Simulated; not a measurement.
**TiHO (quartet): trial inputs and their diagnosis**

3 inputs are run for TiHO (quartet) as typed; the log has to tell whether the result can be used and what must change.

The runs use an electronic-structure code, Gaussian basis; the settings change from run to run.

32 further runs of the same task are left out: 11 for a known fault of the program, 8 that didn't finish, 13 set aside as unsound or not needed. Runs told in other sessions of the task aren't counted.

### Step 1. What is computed

The geometry is a PBE0/def2-TZVP stationary point (not a proven minimum).

3 atoms, charge 0, spin multiplicity 4.

Atoms are counted from 1 here; the program's logs count them from 0.

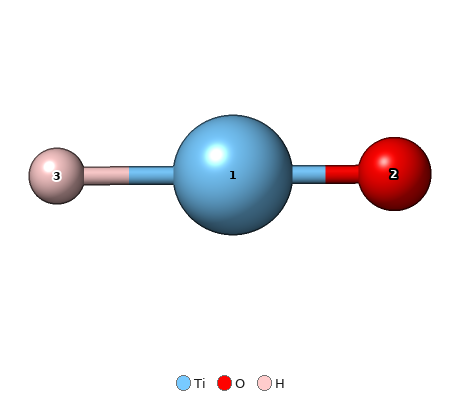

The geometry (titanium blue, oxygen red, hydrogen pink); atoms are numbered from 1 in the order of the file.

### Step 2. Attempt 1

in.yaml reads:

```yaml
crystal:
  periodic: [false, false, false]
  atoms:
    - {symbol: Ti, position_ang: [0.000000, 0.000000, -0.050233]}
    - {symbol: O, position_ang: [0.000000, 0.000000, -1.751733]}
    - {symbol: H, position_ang: [0.000000, 0.000000, 1.801967]}
basis:
  gaussian: {orbitals: def2-SVP}
magnetization: {spin_polarized: false, initial_magnetization: 3}
hamiltonian: {pseudopotentials: {relativity: scalar}}
correlation: {method: afqmc, electrons: outside_noble_gas}
scf: {lower_state_search: off}
```

Launch:

```bash
$ dft run in.yaml --threads 1 --pin off --events-out ev --progress --plain --max-ram 2393MiB
```

Standard output:

```text
Error: YAML parse error: error: line 11 column 23: unknown variant `afqmc`, expected one of mp2, rpa, ccsd, ccsd_t, bccd, bccd_t, ccsdt, ccsdt_q, ccsdt_q_b, ccsdtq, fci, sc_nevpt2, fic_nevpt4_sd, fic_mrcisd_q, fic_mrcisd_q_relaxed
  --> <input>:11:23
   |
 9 | magnetization: {spin_polarized: false, initial_magnetization: 3}
10 | hamiltonian: {pseudopotentials: {relativity: scalar}}
11 | correlation: {method: afqmc, electrons: outside_noble_gas}
   |                       ^ unknown variant `afqmc`, expected one of mp2, rpa, ccsd, ccsd_t, bccd, bccd_t, ccsdt, ccsdt_q, ccsdt_q_b, ccsdtq, fci, sc_nevpt2, fic_nevpt4_sd, fic_mrcisd_q, fic_mrcisd_q_relaxed
12 | scf: {lower_state_search: off}
   |
```

Run time: 0.03 s. Hardware: 1 thread of Arm Neoverse V1, shared host.

Diagnosis: The run was refused. The method's name isn't one that the program knows. Cure: name one from the list in the message.

### Step 3. Attempt 2

in.yaml reads:

```yaml
crystal:
  periodic: [false, false, false]
  atoms:
    - {symbol: Ti, position_ang: [0.000000, 0.000000, -0.050233]}
    - {symbol: O, position_ang: [0.000000, 0.000000, -1.751733]}
    - {symbol: H, position_ang: [0.000000, 0.000000, 1.801967]}
basis:
  gaussian: {orbitals: 6-31G}
magnetization: {spin_polarized: false, initial_magnetization: 3}
correlation: {active_space: {window: {electrons: 5, orbitals: 5}, places: [1, 2]}}
accuracy: high
scf: {lower_state_search: off}
```

Same command.

Standard output:

```text
Error: invalid value for `correlation.active_space`: name one of window, places and ras
```

Run time: 0.03 s. Hardware: 1 thread of Arm Neoverse V1, shared host.

Diagnosis: The run was refused. The active space is defined twice. To mend it, keep one definition.

### Step 4. Attempt 3

in.yaml reads:

```yaml
crystal:
  periodic: [false, false, false]
  atoms:
    - {symbol: Ti, position_ang: [0.000000, 0.000000, -0.050233]}
    - {symbol: O, position_ang: [0.000000, 0.000000, -1.751733]}
    - {symbol: H, position_ang: [0.000000, 0.000000, 1.801967]}
basis:
  gaussian: {orbitals: def2-SVP}
magnetization: {spin_polarized: false, initial_magnetization: 3}
correlation: {method: sc_nevpt2, electrons: all, active_space: {window: {electrons: 3, orbitals: 1}}}
scf: {lower_state_search: off}
```

Launched as before.

Standard output:

```text
Functional definition: HF
  name "HF"
  cite "Fock, Z. Phys. 61, 126 (1930) doi:10.1007/BF01340294"
  parent pbe
  exchange = exact_x
  correlation = 0
these checks for a lower state are left out or cut short: stability, starts, cluster_reference, orbital_swaps, neighbouring_geometries, increment
531 factors; integrals over basis functions are off by at most 1.6e-3 eV
mean field evaluation 1: about -25121.4930 eV, gradient 5.7e1 eV
mean field evaluation 2: about -25121.5519 eV, gradient 5.7e1 eV
mean field evaluation 4: about -25128.6091 eV, gradient 2.7e1 eV
mean field evaluation 8: about -25130.6426 eV, gradient 1.4e0 eV
mean field evaluation 16: about -25129.4724 eV, gradient 2.3e1 eV
mean field -25132.77758485 eV, -923.6125406345 hartree, gradient 2.3e-6 eV, S^2 3.750000; 0 other end points of the search recorded, 0 dependent functions left out
reference -25132.77758485 eV, -923.6125406345 hartree; 17, 14 occupied and 33, 36 virtual orbitals, 531 factors
Error: 3 electrons in 1 orbitals form no window around the highest filled level of the reference
```

Wall time 0.42 s (1 thread of Arm Neoverse V1, shared host).

**Diagnosis.** The run stopped with an error. The active window can't be built from these electrons and orbitals. Cure: choose counts that fit the spin, the electrons and the basis.

### Step 5. Summary

| attempt | level | ended | cause | time |
| --- | --- | --- | --- | --- |
| 1 | 'afqmc'/def2-SVP | refused | the method's name isn't one that the program knows | 0.03 s |
| 2 | CASSCF(5,5)/6-31G | refused | the active space is defined twice | 0.03 s |
| 3 | NEVPT2(3,1)/def2-SVP | stopped by an error | the active window can't be built from these electrons and orbitals | 0.42 s |

2 refused, 1 stopped by an error.
